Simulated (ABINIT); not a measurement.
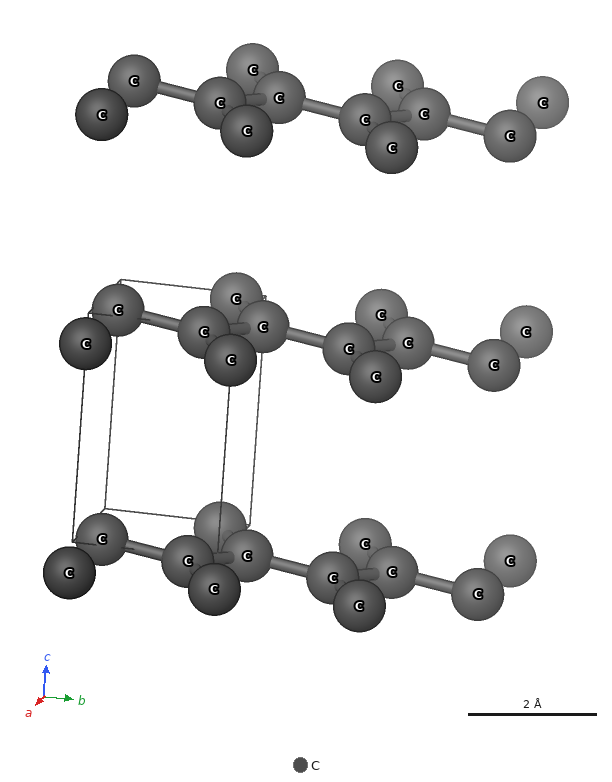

Figure 1. The structure (ball-and-stick view of the reduced cell, repeated 2 × 3 × 2, seen slightly off an axis). An atom can appear more than once, as a periodic image. Near neighbours in the periodic cell (some may lie outside the picture): C has 3 C at 1.41 Å.

# Elastic calculation, with input and output: C (part 1 of 4)

The run: elastic calculation of C (C2/m, 2 atoms in the cell). Method and program: Kohn-Sham DFT of a periodic cell, LDA, HGH LDA, no spin polarisation (ABINIT 10.8.3).

The structure derives from a Materials Project entry.

The input:
```
# Datasets
ndtset 3

# Pseudopotentials
pp_dirpath "./"
pseudos "C.hgh"

# Structure
acell 3*1.0 Angstrom
rprim
     2.1155080200    -1.2214562700    -0.0144846400
     2.1155080200     1.2214562700    -0.0144846400
    -1.3952624300     0.0000000000     3.3601739200
ntypat 1
znucl 6
natom 2
typat 1 1
chkprim 0
chksymtnons 0
tolsym 1.0e-6
xred
   0.1666271200   0.1666271200   0.9998822200
   0.8333728800   0.8333728800   0.0001177800

# Plane-wave basis
ecut 53.0
ecutsm 0.5

# k points
ngkpt 10 10 6
nshiftk 1
shiftk 0.0 0.0 0.0

# Exchange and correlation
ixc 7

# Bands and occupations
nband 4
occopt 1

# SCF cycle
nstep 80
diemac 6.0

# Output
prteig 0
prtebands 0
prtwf 0
prtden 0
prtpot 0

# Dataset 1: ground state
kptopt1 1
tolvrs1 1.0e-15
prtwf1 1

# Dataset 2: derivatives of the wave functions by k
iscf2 -3
rfelfd2 2
rfdir2 1 1 1
getwfk2 1
kptopt2 2
nqpt2 1
qpt2 0.0 0.0 0.0
tolwfr2 1.0e-18
prtwf2 1

# Dataset 3: response at q = 0 to electric field, atomic displacements, strain
rfelfd3 3
rfphon3 1
rfstrs3 3
rfatpol3 1 2
rfdir3 1 1 1
getwfk3 1
getddk3 2
kptopt3 2
nqpt3 1
qpt3 0.0 0.0 0.0
tolvrs3 1.0e-9
```

File mrgddb.in:
```
merged_DDB
C
2
runo_DS1_DDB
runo_DS3_DDB
```

File anaddb.abi:
```
ddb_filepath "merged_DDB"
output_file "anaddb.abo"
outdata_prefix "ana"
asr 1
chneut 1
dipdip 1
dieflag 3
enunit 0
elaflag 5
instrflag 1
piezoflag 3
eivec 1
nph1l 1
qph1l 0.0 0.0 0.0 1.0
nph2l 3
qph2l
  1.0 0.0 0.0 0.0
  0.0 1.0 0.0 0.0
  0.0 0.0 1.0 0.0
```

Run on 4 threads of Intel Xeon (Sapphire Rapids), 32 GiB of memory available, shared host.

Run as:
```bash
mpirun --bind-to none -np 4 abinit run.abi > log 2>&1
mrgddb < mrgddb.in > mrgddb.log 2>&1
anaddb anaddb.abi > anaddb.log 2>&1
```

Output:
```
.Version 10.8.3 of ABINIT
 DATASET    1 : space group C2/m (# 12); Bravais mC (1-face-center monocl.)
================================================================================
 Values of the parameters that define the memory need for DATASET  1.
     intxc =       0    ionmov =       0      iscf =       7    lmnmax =       1
     lnmax =       1     mgfft =      48  mpssoang =       2    mqgrid =    3001
     natom =       2  nloc_mem =       1    nspden =       1   nspinor =       1
    nsppol =       1      nsym =       4    n1xccc =       0    ntypat =       1
    occopt =       1   xclevel =       1
       mpw =        2177          nfft =       49152          nkpt =         172
================================================================================
================================================================================

 DATASET    2 : space group C2/m (# 12); Bravais mC (1-face-center monocl.)
================================================================================
 Values of the parameters that define the memory need for DATASET  2 (RF).
     intxc =       0      iscf =      -3    lmnmax =       1     lnmax =       1
     mgfft =      48  mpssoang =       2    mqgrid =    3001     natom =       2
  nloc_mem =       1    nspden =       1   nspinor =       1    nsppol =       1
      nsym =       4    n1xccc =       0    ntypat =       1    occopt =       1
   xclevel =       1
      nfft =       49152          nkpt =         304
================================================================================
================================================================================

 DATASET    3 : space group C2/m (# 12); Bravais mC (1-face-center monocl.)
================================================================================
 Values of the parameters that define the memory need for DATASET  3 (RF).
     intxc =       0      iscf =       7    lmnmax =       1     lnmax =       1
     mgfft =      48  mpssoang =       2    mqgrid =    3001     natom =       2
  nloc_mem =       1    nspden =       1   nspinor =       1    nsppol =       1
      nsym =       4    n1xccc =       0    ntypat =       1    occopt =       1
   xclevel =       1
      nfft =       49152          nkpt =         304
================================================================================
================================================================================

--------------------------------------------------------------------------------
------------- Echo of variables that govern the present computation ------------
--------------------------------------------------------------------------------
 -outvars: echo values of preprocessed input variables --------
            acell      1.8897261259E+00  1.8897261259E+00  1.8897261259E+00 Bohr
              amu      1.20110000E+01
          chkprim           0
      chksymtnons           0
           diemac      6.00000000E+00
             ecut      5.30000000E+01 Hartree
           ecutsm      5.00000000E-01 Hartree
           getddk1          0
           getddk2          0
           getddk3          2
           getwfk1          0
           getwfk2          1
           getwfk3          1
             iscf1          7
             iscf2         -3
             iscf3          7
                       outvar_i_n : Printing only first  50 k-points.
              ixc           7
           jdtset        1    2    3
                       outvar_i_n : Printing only first  50 k-points.
           kptopt1          1
           kptopt2          2
           kptopt3          2
         kptrlatt       10    0    0      0   10    0      0    0    6
          kptrlen      4.12528095E+01
            natom           2
            nband1          4
            nband2          4
            nband3          4
           ndtset           3
            ngfft          32      32      48
             nkpt1        172
             nkpt2        304
             nkpt3        304
             nqpt1          0
             nqpt2          1
             nqpt3          1
            nstep          80
             nsym           4
           ntypat           1
        optdriver1          0
        optdriver2          1
        optdriver3          1
           prtden           0
        prtebands           0
           prteig           0
            prtwf1          1
            prtwf2          1
            prtwf3          0
           rfelfd1          0
           rfelfd2          2
           rfelfd3          3
           rfphon1          0
           rfphon2          0
           rfphon3          1
           rfstrs1          0
           rfstrs2          0
           rfstrs3          3
            rprim      2.1155080200E+00 -1.2214562700E+00 -1.4484640000E-02
                       2.1155080200E+00  1.2214562700E+00 -1.4484640000E-02
                      -1.3952624300E+00  0.0000000000E+00  3.3601739200E+00
          spgroup          12
           tolsym      1.00000000E-06
           tolvrs1     1.00000000E-15
           tolvrs2     0.00000000E+00
           tolvrs3     1.00000000E-09
           tolwfr1     0.00000000E+00
           tolwfr2     1.00000000E-18
           tolwfr3     0.00000000E+00
            typat      1  1
                       outvars : Printing only first  50 k-points.
           xangst     -6.9009607857E-01 -1.0672781594E-17  3.3549510910E+00
                       3.5258496886E+00  4.4575003457E-17 -2.3746451021E-02
            xcart     -1.3040925891E+00 -2.0168634215E-17  6.3399387278E+00
                       6.6628902725E+00  8.4234548596E-17 -4.4874288892E-02
             xred      1.6662712000E-01  1.6662712000E-01  9.9988222000E-01
                       8.3337288000E-01  8.3337288000E-01  1.1778000000E-04
            znucl        6.00000

================================================================================

 chkinp: Checking input parameters for consistency, jdtset=   1.

 chkinp: Checking input parameters for consistency, jdtset=   2.

 chkinp: Checking input parameters for consistency, jdtset=   3.

================================================================================
== DATASET  1 ==================================================================

--- !DatasetInfo
iteration_state: {dtset: 1, }
dimensions: {natom: 2, nkpt: 172, mband: 4, nsppol: 1, nspinor: 1, nspden: 1, mpw: 2177, }
cutoff_energies: {ecut:  53.0, pawecutdg:  -1.0, }
electrons: {nelect:   8.00000000E+00, charge:   0.00000000E+00, occopt:   1.00000000E+00, tsmear:   1.00000000E-02, }
meta: {optdriver: 0, ionmov: 0, optcell: 0, iscf: 7, paral_kgb: 0, }
...

 Exchange-correlation functional for the present dataset will be:
  LDA: Perdew-Wang 92 LSD fit to Ceperley-Alder data - ixc=7
  J.P.Perdew and Y.Wang, PRB 45, 13244 (1992)

 Real(R)+Recip(G) space primitive vectors, cartesian coordinates (Bohr,Bohr^-1):
 R(1)=  3.9977308 -2.3082178 -0.0273720  G(1)=  0.1254276 -0.2166173  0.0520819
 R(2)=  3.9977308  2.3082178 -0.0273720  G(2)=  0.1254276  0.2166173  0.0520819
 R(3)= -2.6366639  0.0000000  6.3498084  G(3)=  0.0010814  0.0000000  0.1579341
 Unit cell volume ucvol=  1.1685424E+02 bohr^3
 Angles (23,13,12)=  1.09729293E+02  1.09729293E+02  6.00015647E+01 degrees

 getcut: wavevector=  0.0000  0.0000  0.0000  ngfft=  32  32  48
         ecut(hartree)=     53.000   => boxcut(ratio)=   2.11520

--- Pseudopotential description ------------------------------------------------
- pspini: atom type   1  psp file is ./C.hgh
   6.00000   4.00000     10605                znucl, zion, pspdat
    3    1    1    0      2001   0.00000      pspcod,pspxc,lmax,lloc,mmax,r2well

 pspatm : COMMENT -
  the projectors are not normalized,
  so that the KB energies are not consistent with
  definition in PRB44, 8503 (1991).
  However, this does not influence the results obtained hereafter.

  -2.71515907E+00                                ecore*ucvol(ha*bohr**3)
--------------------------------------------------------------------------------

================================================================================

--- !BeginCycle
iteration_state: {dtset: 1, }
solver: {iscf: 7, nstep: 80, nline: 4, wfoptalg: 0, }
tolerances: {tolvrs: 1.00E-15, }
...

     iter   Etot(hartree)      deltaE(h)  residm     vres2
 ETOT  1  -11.397508405883    -1.140E+01 2.021E-01 2.203E+02
 ETOT  2  -11.427029745792    -2.952E-02 6.253E-03 1.620E+00
 ETOT  3  -11.427188196970    -1.585E-04 2.685E-04 2.301E-01
 ETOT  4  -11.427197287089    -9.090E-06 3.736E-05 2.464E-04
 ETOT  5  -11.427197524528    -2.374E-07 1.541E-06 4.293E-06
 ETOT  6  -11.427197551737    -2.721E-08 2.960E-07 1.252E-07
 ETOT  7  -11.427197555634    -3.897E-09 4.733E-08 2.154E-09
 ETOT  8  -11.427197556291    -6.571E-10 2.746E-09 1.988E-10
 ETOT  9  -11.427197556416    -1.252E-10 2.032E-09 6.848E-11
 ETOT 10  -11.427197556442    -2.578E-11 1.295E-10 1.338E-12
 ETOT 11  -11.427197556448    -5.798E-12 1.033E-10 1.662E-12
 ETOT 12  -11.427197556449    -1.192E-12 9.494E-12 6.238E-14
 ETOT 13  -11.427197556449    -8.704E-14 7.670E-12 3.934E-14
 ETOT 14  -11.427197556449    -5.862E-13 7.015E-13 1.542E-15
 ETOT 15  -11.427197556449     4.690E-13 5.725E-13 2.647E-15
 ETOT 16  -11.427197556449    -2.736E-13 5.203E-14 1.037E-15
 ETOT 17  -11.427197556449     2.007E-13 4.268E-14 2.524E-16

 At SCF step   17       vres2   =  2.52E-16 < tolvrs=  1.00E-15 =>converged.

 Cartesian components of stress tensor (hartree/bohr^3)
  sigma(1 1)=  1.38817834E-07  sigma(3 2)=  0.00000000E+00
  sigma(2 2)=  4.72582106E-08  sigma(3 1)= -7.30361006E-09
  sigma(3 3)= -9.92198616E-08  sigma(2 1)=  0.00000000E+00

--- !ResultsGS
iteration_state: {dtset: 1, }
comment   : Summary of ground state results
lattice_vectors:
- [  3.9977308,  -2.3082178,  -0.0273720, ]
- [  3.9977308,   2.3082178,  -0.0273720, ]
- [ -2.6366639,   0.0000000,   6.3498084, ]
lattice_lengths: [   4.61633,    4.61633,    6.87547, ]
lattice_angles: [109.729, 109.729,  60.002, ] # degrees, (23, 13, 12)
lattice_volume:   1.1685424E+02
convergence: {deltae:  2.007E-13, res2:  2.524E-16, residm:  4.268E-14, diffor: null, }
etotal    :  -1.14271976E+01
entropy   :   0.00000000E+00
fermie    :   2.39877829E-01
cartesian_stress_tensor: # hartree/bohr^3
- [  1.38817834E-07,   0.00000000E+00,  -7.30361006E-09, ]
- [  0.00000000E+00,   4.72582106E-08,   0.00000000E+00, ]
- [ -7.30361006E-09,   0.00000000E+00,  -9.92198616E-08, ]
pressure_GPa:  -8.5180E-04
xred      :
- [  1.6663E-01,   1.6663E-01,   9.9988E-01,  C]
- [  8.3337E-01,   8.3337E-01,   1.1778E-04,  C]
cartesian_forces: # hartree/bohr
- [ -1.32520574E-06,   1.02421952E-22,   1.46195202E-05, ]
- [  1.32520574E-06,  -1.02421952E-22,  -1.46195202E-05, ]
force_length_stats: {min:   1.46794598E-05, max:   1.46794598E-05, mean:   1.46794598E-05, }
...

 Integrated electronic density in atomic spheres:
 ------------------------------------------------
 Atom  Sphere_radius  Integrated_density
    1        2.00000          4.84808079
    2        2.00000          4.84808079
================================================================================

 ----iterations are completed or convergence reached----

 Mean square residual over all n,k,spin=   80.182E-18; max=  42.684E-15
 reduced coordinates (array xred) for    2 atoms
       0.166627120000      0.166627120000      0.999882220000
       0.833372880000      0.833372880000      0.000117780000
 rms dE/dt=  5.5808E-05; max dE/dt=  9.6325E-05; dE/dt below (all hartree)
    1       0.000005697981      0.000005697981     -0.000096325275
    2      -0.000005697981     -0.000005697981      0.000096325275

 cartesian coordinates (angstrom) at end:
    1     -0.69009607857199    -0.00000000000000     3.35495109102083
    2      3.52584968857199     0.00000000000000    -0.02374645102083

 cartesian forces (hartree/bohr) at end:
    1     -0.00000132520574     0.00000000000000     0.00001461952019
    2      0.00000132520574    -0.00000000000000    -0.00001461952019
 frms,max,avg= 8.4751901E-06 1.4619520E-05   0.000E+00  0.000E+00  0.000E+00 h/b

 cartesian forces (eV/Angstrom) at end:
    1     -0.00006814481883     0.00000000000000     0.00075176595435
    2      0.00006814481883    -0.00000000000000    -0.00075176595435
 frms,max,avg= 4.3581180E-04 7.5176595E-04   0.000E+00  0.000E+00  0.000E+00 e/A
 length scales=  1.889726125908  1.889726125908  1.889726125908 bohr
              =  1.000000000000  1.000000000000  1.000000000000 angstroms
 Fermi (or HOMO) energy (hartree) =   0.23988   Average Vxc (hartree)=  -0.39649
 Eigenvalues (hartree) for nkpt= 172  k points:
 kpt#   1, nband=  4, wtk=  0.00167, kpt=  0.0000  0.0000  0.0000 (reduced coord)
  -0.46492    0.01126    0.14726    0.14728
 prteigrs : prtvol=0 or 1, do not print more k-points.

--- !EnergyTerms
iteration_state     : {dtset: 1, }
comment             : Components of total free energy in Hartree
kinetic             :  8.79719487558073E+00
hartree             :  3.39992845522438E+00
xc                  : -3.49216306403788E+00
Ewald energy        : -8.45275357503016E+00
psp_core            : -2.32354352415901E-02
local_psp           : -1.25592685543122E+01
non_local_psp       :  9.03099741367739E-01
total_energy        : -1.14271975564490E+01
total_energy_eV     : -3.10949886417664E+02
band_energy         : -6.27874823958436E-01
...

 Cartesian components of stress tensor (hartree/bohr^3)
  sigma(1 1)=  1.38817834E-07  sigma(3 2)=  0.00000000E+00
  sigma(2 2)=  4.72582106E-08  sigma(3 1)= -7.30361006E-09
  sigma(3 3)= -9.92198616E-08  sigma(2 1)=  0.00000000E+00

-Cartesian components of stress tensor (GPa)         [Pressure= -8.5180E-04 GPa]
- sigma(1 1)=  4.08416167E-03  sigma(3 2)=  0.00000000E+00
- sigma(2 2)=  1.39038456E-03  sigma(3 1)= -2.14879627E-04
- sigma(3 3)= -2.91914911E-03  sigma(2 1)=  0.00000000E+00

================================================================================
== DATASET  2 ==================================================================

--- !DatasetInfo
iteration_state: {dtset: 2, }
dimensions: {natom: 2, nkpt: 304, mband: 4, nsppol: 1, nspinor: 1, nspden: 1, mpw: 2179, }
cutoff_energies: {ecut:  53.0, pawecutdg:  -1.0, }
electrons: {nelect:   8.00000000E+00, charge:   0.00000000E+00, occopt:   1.00000000E+00, tsmear:   1.00000000E-02, }
meta: {optdriver: 1, rfelfd: 2, }
...

 mkfilename : getwfk/=0, take file _WFK from output of DATASET   1.

 Exchange-correlation functional for the present dataset will be:
  LDA: Perdew-Wang 92 LSD fit to Ceperley-Alder data - ixc=7
  J.P.Perdew and Y.Wang, PRB 45, 13244 (1992)

 Real(R)+Recip(G) space primitive vectors, cartesian coordinates (Bohr,Bohr^-1):
 R(1)=  3.9977308 -2.3082178 -0.0273720  G(1)=  0.1254276 -0.2166173  0.0520819
 R(2)=  3.9977308  2.3082178 -0.0273720  G(2)=  0.1254276  0.2166173  0.0520819
 R(3)= -2.6366639  0.0000000  6.3498084  G(3)=  0.0010814  0.0000000  0.1579341
 Unit cell volume ucvol=  1.1685424E+02 bohr^3
 Angles (23,13,12)=  1.09729293E+02  1.09729293E+02  6.00015647E+01 degrees
 setup1 : take into account q-point for computing boxcut.

 getcut: wavevector=  0.0000  0.0000  0.0000  ngfft=  32  32  48
         ecut(hartree)=     53.000   => boxcut(ratio)=   2.11520
--------------------------------------------------------------------------------

 ==>  initialize data related to q vector <==

 The list of irreducible perturbations for this q vector is:
    1)    idir= 1    ipert=   3
    2)    idir= 2    ipert=   3
    3)    idir= 3    ipert=   3

================================================================================
```

Cost: the LDA elastic-constant run behind this (2 atoms in its input) took 3 min (wall time) on 4 MPI ranks of Intel Xeon Platinum 8488C (Sapphire Rapids). The machine was shared, so the time is rough.
